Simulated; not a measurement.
# BiS2: further runs on the relaxed cell, part 4 of 4

The task, for BiS2: measure the bulk modulus from energies at several volumes.

DFT PBEsol, scalar-relativistic, plane waves, PAW. The steps go on from the part before.

## Step 7: The cell scaled to 1.10 of its volume

Contents of input.yaml:

```yaml
crystal:
  lattice:
    - [8.0183377108, -2.0474192551, -0.0192070691]
    - [8.0183377108, 2.0474192551, -0.0192070691]
    - [-7.12709856, 0.0, 9.3286146559]
  atoms:
    - { symbol: Bi, position: [0.7023809089, 0.7023809089, 0.6023056384] }
    - { symbol: Bi, position: [0.6073088733, 0.6073088733, 0.890629454] }
    - { symbol: Bi, position: [0.3926911267, 0.3926911267, 0.109370546] }
    - { symbol: Bi, position: [0.2976190911, 0.2976190911, 0.3976943616] }
    - { symbol: S, position: [0.6562455549, 0.6562455549, 0.3430411282] }
    - { symbol: S, position: [0.2106486776, 0.2106486776, 0.847868817] }
    - { symbol: S, position: [0.0785108475, 0.0785108475, 0.0380181857] }
    - { symbol: S, position: [0.7893513224, 0.7893513224, 0.152131183] }
    - { symbol: S, position: [0.9636615103, 0.9636615103, 0.5505409121] }
    - { symbol: S, position: [0.9214891525, 0.9214891525, 0.9619818143] }
    - { symbol: S, position: [0.3437544451, 0.3437544451, 0.6569588718] }
    - { symbol: S, position: [0.0363384897, 0.0363384897, 0.4494590879] }
basis:
  ecutwfc: 420
kpoints:
  mp_grid: { grid: [8, 8, 4] }
hamiltonian:
  xc: pbesol
scf:
  occupations: { method: gaussian, width: 0.02 }
output:
  forces: true
  stress: true
  eigenvalues: true
relax:
  adjacent_minimum: "off"
  f_tol: 0.01
  max_steps: 30
  cell: { stress_tol: 0.1, fix: [volume] }
```

The run is started by

```bash
> dft run input.yaml --threads 8 --pin off --max-ram 22528MiB --backend cpu --events-out ev --progress --plain --runs-dir out
```

Standard output, shortened:

```text
[...]
relax step   7: F+E_penalty+E_count = -56050.77495222 eV  Δ(F+E_penalty+E_count) = -2.775e-5 eV  max|allowed force component| = 1.778e-3 eV/Å  Δτ_max = 0.0000 Å  P = -2.026 GPa  Ω = 305.733 Å³  fix = [volume]  reactions: volume -2.026 GPa  stress off target by 5.60e-3 GPa on what of the [...]
SCF converged after 8 iterations
Free energy (F): -56050.774952 eV
[...]
E sigma→0 (E₀):  -56050.774952 eV
[...]
    - { symbol: S, position: [0.7918404124848851, 0.7918404124848851, 0.15099143362380427] }
    - { symbol: S, position: [0.9637585818929304, 0.9637585818929304, 0.5495690581839201] }
    - { symbol: S, position: [0.9205613865768335, 0.9205613865768335, 0.9581658647805354] }
    - { symbol: S, position: [0.34216405409352835, 0.34216405409352835, 0.6529672692553115] }
    - { symbol: S, position: [0.03624141810706946, 0.03624141810706946, 0.45043094181607973] }
```

Wall time 1.7 min (8 threads of Arm Neoverse V1, shared host); peak memory 1.9 GiB.

## Step 8: The cell scaled to 0.88 of its volume

Contents of input.yaml:

```yaml
crystal:
  lattice:
    - [7.6718483639, -1.9193353391, 0.1042766988]
    - [7.6718483639, 1.9193353391, 0.1042766988]
    - [-6.6792291404, 0.0, 8.2144490731]
  atoms:
    - { symbol: Bi, position: [0.7141164418, 0.7141164418, 0.628500774] }
    - { symbol: Bi, position: [0.5915523294, 0.5915523294, 0.8524224406] }
    - { symbol: Bi, position: [0.4084476706, 0.4084476706, 0.1475775594] }
    - { symbol: Bi, position: [0.2858835582, 0.2858835582, 0.371499226] }
    - { symbol: S, position: [0.6489935198, 0.6489935198, 0.3306326791] }
    - { symbol: S, position: [0.2193582979, 0.2193582979, 0.8490301447] }
    - { symbol: S, position: [0.0750703969, 0.0750703969, 0.0250473776] }
    - { symbol: S, position: [0.7806417021, 0.7806417021, 0.1509698553] }
    - { symbol: S, position: [0.962950307, 0.962950307, 0.5540249392] }
    - { symbol: S, position: [0.9249296031, 0.9249296031, 0.9749526224] }
    - { symbol: S, position: [0.3510064802, 0.3510064802, 0.6693673209] }
    - { symbol: S, position: [0.037049693, 0.037049693, 0.4459750608] }
basis:
  ecutwfc: 420
kpoints:
  mp_grid: { grid: [8, 8, 4] }
hamiltonian:
  xc: pbesol
scf:
  occupations: { method: gaussian, width: 0.02 }
output:
  forces: true
  stress: true
  eigenvalues: true
  write_density: true
  write_potential: true
  elf: true
  volumetric_format: npy
relax:
  adjacent_minimum: "off"
  f_tol: 0.01
  max_steps: 30
  cell: { stress_tol: 0.1, fix: [volume] }
```

The run is started by

```bash
> dft run input.yaml --threads 8 --pin off --max-ram 22528MiB --backend cpu --events-out ev --progress --plain --runs-dir out
```

Standard output, shortened:

```text
[...]
relax step   7: F+E_penalty+E_count = -56050.29302520 eV  Δ(F+E_penalty+E_count) = +7.282e-6 eV  max|allowed force component| = 4.179e-3 eV/Å  Δτ_max = 0.0000 Å  P = +8.178 GPa  Ω = 244.587 Å³  fix = [volume]  reactions: volume +8.178 GPa  stress off target by 6.78e-3 GPa on what of the [...]
SCF converged after 8 iterations
Free energy (F): -56050.293025 eV
[...]
E sigma→0 (E₀):  -56050.293025 eV
[...]
    - { symbol: S, position: [0.7794798150374158, 0.7794798150374158, 0.15028973549834101] }
    - { symbol: S, position: [0.9626162138517627, 0.9626162138517627, 0.5545334417008414] }
    - { symbol: S, position: [0.9251045151449022, 0.9251045151449022, 0.9760805261592338] }
    - { symbol: S, position: [0.35232716023604976, 0.35232716023604976, 0.671518898786118] }
    - { symbol: S, position: [0.037383786148237313, 0.037383786148237313, 0.44546655829915854] }
```

Wall time 1.7 min (8 threads of Arm Neoverse V1, shared host); peak memory 1.6 GiB.

The maps below are laid out on this run's own conventional cell (a, b, c = 15.397, 3.838, 10.548 Å).

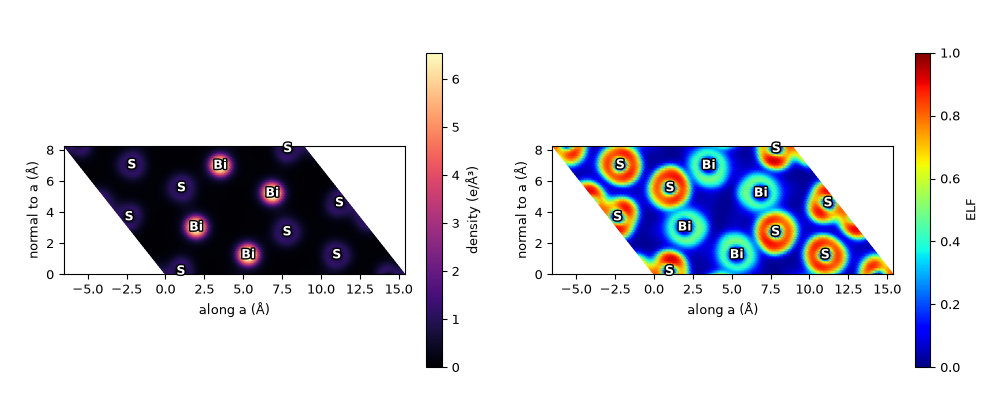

Density (left) and ELF (right) in a lattice plane of the grid's cell (edges 15.40 and 10.55 Å, at 0.000 of the third edge), which holds Bi and S. Only atoms in the plane are labelled; the density scale stops at 6.55 e/Å³. Both are smooth fields of the valence electrons: close to the nuclei they are not physical.

The highest ELF values outside the cores: 0.92 in the shell around S, 0.8 Å from S; 0.90 beside S, off the lines to its neighbours, 0.8 Å from S; 0.81 on the S–S line, 1.0 Å from S.

## Step 9: Equation of state

```csv
volume (Å³/atom),energy above the lowest point (meV/atom),pressure (GPa),gap on the mesh (eV)
20.382,58.1,8.18,0.84
21.077,29.2,5.26,0.89
21.772,11.6,2.98,0.94
22.467,2.6,1.25,0.95
23.162,0.0,0.00,0.97
23.856,2.1,-0.91,1.00
24.551,7.5,-1.53,1.03
25.478,17.9,-2.03,1.06
```

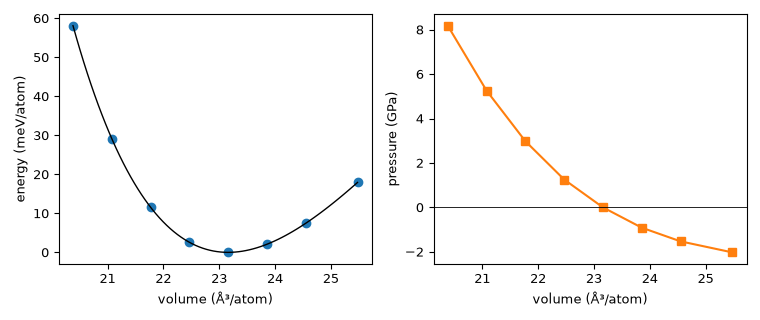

Energy with the third-order Birch-Murnaghan fit and pressure against volume.

## Step 10: Outcome

The summary covers parts 1 to 4.

```
                     quantity          value
equilibrium volume of the fit  23.16 Å³/atom
                 bulk modulus         36 GPa
      its pressure derivative           10.0
```

**Reading.** The fit puts the minimum at 23.16 Å³/atom with B = 36 GPa and B' = 10.0. B' = 10.0 lies outside the usual range of about 3 to 6, so take the fit with care. The gap on the mesh goes from 0.84 eV at the smallest volume to 1.06 eV at the largest. Spin-orbit coupling is left out, which matters for the bands of Bi.
